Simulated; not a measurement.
# Ga₃SbN₂: single-point calculation

- system: Ga₃SbN₂ (P4/mmm, 6 atoms in the cell)
- method: DFT, PBE, plane waves, PAW, no spin polarisation

The structure was made by a generator, so it may or may not be a known phase. Figures and captions count atoms from 1; the log counts them from 0 in places.

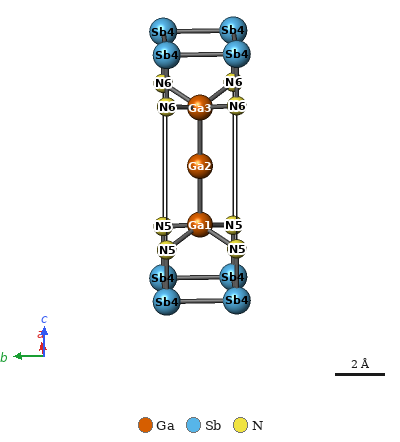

Fig. 1: The structure (ball-and-stick view of the cell of the calculation, seen at an oblique angle; atoms are numbered from 1 in the order of the input). An atom can appear more than once, as a periodic image. Near neighbours in the periodic cell (some may lie outside the picture): Ga has 1 Ga at 2.58 Å and 4 N at 2.14 Å; Ga has 2 Ga at 2.58 Å; Sb has 2 N at 2.28 Å and 4 Sb at 2.92 Å; N has 4 Ga at 2.14 Å and 1 Sb at 2.28 Å.

**Key numbers**

```json
{"quantity": "outcome", "value": "converged"}
{"quantity": "space group (tolerance 0.01 Å)", "value": "P4/mmm (123)"}
{"quantity": "electrons treated", "value": "64"}
{"quantity": "free energy", "value": "−18599.5279 eV"}
{"quantity": "Fermi energy", "value": "10.391 eV"}
{"quantity": "gap on the k-point mesh", "value": "none (metallic)"}
{"quantity": "pressure", "value": "0.06 GPa"}
{"quantity": "largest force (length of the vector)", "value": "0.044 eV/Å"}
{"quantity": "hardware", "value": "1 thread of AMD EPYC (Zen 3), 189 GiB of memory available, shared host"}
{"quantity": "wall time", "value": "40 s"}
{"quantity": "peak memory", "value": "0.52 GiB"}
```

**Notes**

Settings chosen away from the usual ones: scf.occupations.width removed; scf.occupations.method set to tetrahedron_uncorrected (from gaussian).

**Input file**
```yaml
crystal:
  lattice:
    - [2.9168998992, 0.0, 0.0]
    - [0.0, 2.9168998992, 0.0]
    - [0.0, 0.0, 10.8792212802]
  atoms:
    - { symbol: Ga, position: [0.5, 0.5, 0.2626028036] }
    - { symbol: Ga, position: [0.5, 0.5, 0.5] }
    - { symbol: Ga, position: [0.5, 0.5, 0.7373971964] }
    - { symbol: Sb, position: [0.0, 0.0, 0.0] }
    - { symbol: "N", position: [0.0, 0.0, 0.2094867563] }
    - { symbol: "N", position: [0.0, 0.0, 0.7905132437] }
basis:
  ecutwfc: 420
kpoints:
  mp_grid: { grid: [12, 12, 4] }
hamiltonian:
  xc: pbe
scf:
  occupations: { method: tetrahedron_uncorrected }
output:
  forces: true
  eigenvalues: true
  stress: true
```

Launched with:
```bash
dft run input.yaml --threads 1 --pin off --max-ram 2560MiB --backend cpu --events-out ev --progress --plain --runs-dir out
```

**The program's output**
```
Engine: dft, x86_64-unknown-linux-gnu
Pseudopotentials: kind: paw
Pseudopotential: Ga, paw, valence charge 13, recommended cutoff 420 eV (normal), Ga.paw
Pseudopotential: Sb, paw, valence charge 15, recommended cutoff 420 eV (normal), Sb.paw
Pseudopotential: N, paw, valence charge 5, recommended cutoff 420 eV (normal), N.paw
Functional definition: PBE
  parameter kappa = 0.804
  parameter beta = 0.06672455060314922
  exchange = pbe_x(kappa = kappa, mu = beta*pi^2/3)
  correlation = pbe_c(beta = beta)
Crystal: 6 atoms, lattice volume = 92.564 Å³
Basis set: ecut = 420 eV, 1785 PW (Γ), exchange–correlation on 40×40×150 points (8 copies of the dense FFT grid, shifted against one another)
Bands: 39, of which v1, the nominal top of the filled ones, is band 32 counted from 1 (31 counted from 0)
Symmetry: 16 space group operations
Space group: P4/mmm (ITA 123), of the structure as read, at distance tolerance 4.5e-5 Å
k-points: 84 of 576
Non-local potential: Ga, projectors of the file, l = 0: 2, l = 1: 2, l = 2: 3, l = 3: 1
Non-local potential: Sb, projectors of the file, l = 0: 2, l = 1: 2, l = 2: 2, l = 3: 2
Non-local potential: N, projectors of the file, l = 0: 2, l = 1: 2, l = 2: 1
PAW form: soft (Blöchl's): semilocal exchange-correlation on the pseudo side does not see the compensation charge
PAW one-centre angular grid: Ga, 590 points (default); XC on 64 Gauss nodes
PAW one-centre angular grid: Sb, 590 points (default); XC on 64 Gauss nodes
PAW one-centre angular grid: N, 110 points (default); XC on 64 Gauss nodes
Initial density: superposition of atomic densities (neutral atoms: chi_scale 0, normalization atom), corrected by the library's trained network
Initial wavefunctions: pseudopotential atomic-orbital guess
Functional: x = pbe(κ = 0.804, μ = 0.2195149727645171), c = pbe(β = 0.06672455060314922)
SCF iter   1: F=—  HF=-18599.530686 eV  |F-HF|=—  |Δ(HF+E_count)|=         —  Δρ=4.17e-3  dr2=3.54e-2  ethr=1.77e-3  ⟨swp⟩=7.3  Hψ=14837  notcnv=0
preconditioner: auto → Kerker (q_TF=auto, 2.566 Å⁻¹)  [metal: no gap  n_scr=28 (ndim 8)  ℏωp=30.9 eV  f_vac=0.000]
SCF iter   2: F=—  HF=-18599.529360 eV  |F-HF|=—  |Δ(HF+E_count)|=   1.33e-3  Δρ=2.54e-3  dr2=2.04e-2  ethr=5.53e-5  ⟨swp⟩=1.7  Hψ=4078  notcnv=0  defer=96
SCF iter   3: F=—  HF=-18599.528453 eV  |F-HF|=—  |Δ(HF+E_count)|=   9.07e-4  Δρ=9.12e-4  dr2=2.47e-3  ethr=3.18e-5  ⟨swp⟩=2.2  Hψ=3969  notcnv=0  defer=125
SCF iter   4: F=—  HF=-18599.527942 eV  |F-HF|=—  |Δ(HF+E_count)|=   5.11e-4  Δρ=4.94e-4  dr2=3.50e-4  ethr=3.85e-6  ⟨swp⟩=2.1  Hψ=5721  notcnv=0  defer=148
SCF iter   5: F=—  HF=-18599.527930 eV  |F-HF|=—  |Δ(HF+E_count)|=   1.15e-5  Δρ=1.96e-4  dr2=7.08e-5  ethr=5.46e-7  ⟨swp⟩=2.0  Hψ=6257  notcnv=0  defer=148
SCF iter   6: F=—  HF=-18599.527883 eV  |F-HF|=—  |Δ(HF+E_count)|=   4.73e-5  Δρ=9.65e-5  dr2=1.85e-5  ethr=1.11e-7  ⟨swp⟩=2.0  Hψ=5672  notcnv=0  defer=148
SCF iter   7: F=—  HF=-18599.527883 eV  |F-HF|=—  |Δ(HF+E_count)|=   3.08e-7  Δρ=4.75e-5  dr2=2.03e-6  ethr=2.89e-8  ⟨swp⟩=2.6  Hψ=6344  notcnv=0  defer=148
SCF iter   8: F=—  HF=-18599.527882 eV  |F-HF|=—  |Δ(HF+E_count)|=   6.20e-7  Δρ=1.76e-5  dr2=2.50e-7  ethr=3.18e-9  ⟨swp⟩=2.0  Hψ=6257  notcnv=0  defer=148
SCF iter   9: F=-18599.527882 eV  HF=-18599.527882 eV  |F-HF|=7.47e-8  |Δ(HF+E_count)|=   3.89e-8  Δρ=6.77e-6  dr2=5.22e-8  ethr=1.56e-10  ⟨swp⟩=6.6  Hψ=13331  notcnv=0
SCF 1 converged in 9 iterations: F = -18599.527882 eV  dr2 = 5.22e-8
  greatest PAW one-centre occupation: 0.997 electrons in one spin orbital (limit 2), on the Ga atom at site 2 (counted from 0), in its partial waves of l = 2
```

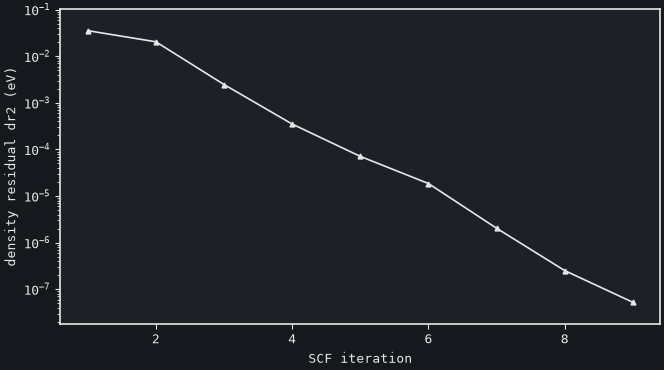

Fig. 2: Convergence of the self-consistent field: density residual dr2 against the SCF iteration. The residual falls at every step.

```
SCF converged after 9 iterations
Free energy (F): -18599.527882 eV
Harris-Foulkes:  -18599.527882 eV  (|F-HF|=7.47e-8)
Internal energy: -18599.527870 eV  (E = F + TS)
E sigma→0 (E₀):  -18599.527882 eV
Entropy (-TS):   -0.000012 eV (-0.002 meV/atom)
Fermi energy:    10.391170 eV
--- Per-component energies (eV) ---
  E_band       = -199.520781
  E_kinetic    = 810.159861
  E_local      = -7293.003176  (includes V_loc(G=0)·N_el)
  E_nonlocal   = 1733.427074
  E_hartree    = 3372.582682
  E_xc         = -463.757378
  E_vxc        = -420.469710  (∫ρ·V_xc dr)
  E_paw        = -10800.998973  (= ΣΔE_a)
  E_vpaw       = -1774.809969  (= ΣTr[D̂ρ^β])
  E_aug_tail   = -0.000214  (compensation charges beyond the density's cutoff)
  E_ewald      = -5957.937746
  E_smearing   = -0.000012  (= −TS)
  E_closure    = -0.000000  (closes the sum)
  Σ components = -18599.527882   (vs F -18599.527882, Δ=0.00e0)
--- Forces (eV/Å), atoms counted from 1 ---
  atom   1  Ga     0.00000000     0.00000000     0.04369569
  atom   2  Ga     0.00000000     0.00000000     0.00000000
  atom   3  Ga     0.00000000     0.00000000    -0.04369569
  atom   4  Sb     0.00000000     0.00000000     0.00000000
  atom   5  N      0.00000000     0.00000000    -0.02737297
  atom   6  N      0.00000000     0.00000000     0.02737297
  max |Σ_I F_I| component: 1.89e-29 eV/Å
--- Stress (GPa, compression-positive) ---
        0.172331       0.000000       0.000000
        0.000000       0.172331       0.000000
        0.000000       0.000000      -0.162745
  P = ⅓ Tr σ = 0.0606 GPa (0.606 kbar)
--- Band table (eV; the first three rows and the last of 84) ---
  k-point 0: bands = ["-19.1050", "-18.9529", "-18.8195", "-18.8195", "-18.7815", "-5.8224", "-5.5784", "-4.3487", "-4.2993", "-4.1045", "-4.1028", "-4.0572", "-4.0572", "-4.0479", "-3.9238", "-3.9238", "-3.8858", "-3.8752", "-3.8752", "-3.8108", "-3.8105", "-3.7933", "-1.2821", "2.0168", "3.6786", "7.4544", "7.9550", "8.7356", "8.7356", "8.8418", "8.8418", "11.7991", "12.0389", "14.8671", "14.9792", "15.7709", "15.7709", "18.5837", "18.6778"]
  k-point 1: bands = ["-19.1050", "-18.9529", "-18.8195", "-18.8195", "-18.7815", "-5.8208", "-5.5800", "-4.3487", "-4.2847", "-4.1044", "-4.1028", "-4.0572", "-4.0572", "-4.0479", "-3.9565", "-3.9237", "-3.9237", "-3.8753", "-3.8753", "-3.8108", "-3.8105", "-3.7390", "-1.2587", "1.8197", "4.1540", "6.3755", "8.7376", "8.7376", "8.8398", "8.8398", "9.0199", "11.1888", "12.3726", "14.7880", "15.0890", "15.7736", "15.7736", "18.5891", "18.6673"]
  k-point 2: bands = ["-19.1050", "-18.9529", "-18.8195", "-18.8195", "-18.7815", "-5.8191", "-5.5816", "-4.3487", "-4.2668", "-4.1045", "-4.1028", "-4.0573", "-4.0573", "-4.0479", "-4.0074", "-3.9236", "-3.9236", "-3.8754", "-3.8754", "-3.8108", "-3.8105", "-3.7076", "-1.2344", "1.6634", "5.1245", "5.2041", "8.7394", "8.7394", "8.8379", "8.8379", "10.0524", "10.3558", "12.5177", "14.7449", "15.1645", "15.7763", "15.7763", "18.5945", "18.6568"]
  k-point 83: bands = ["-18.9730", "-18.9045", "-18.9045", "-18.7894", "-18.6610", "-5.0354", "-5.0348", "-4.2550", "-4.2114", "-4.1799", "-4.1799", "-4.0444", "-4.0444", "-3.9682", "-3.9682", "-3.9639", "-3.9439", "-3.7511", "-3.6927", "-3.6926", "-1.3990", "-1.3064", "4.8030", "4.8030", "4.8634", "5.1705", "5.1705", "7.6395", "7.6555", "7.8649", "7.8649", "8.5947", "10.7717", "10.9534", "10.9534", "11.0387", "11.9652", "15.5448", "15.7046"]
```
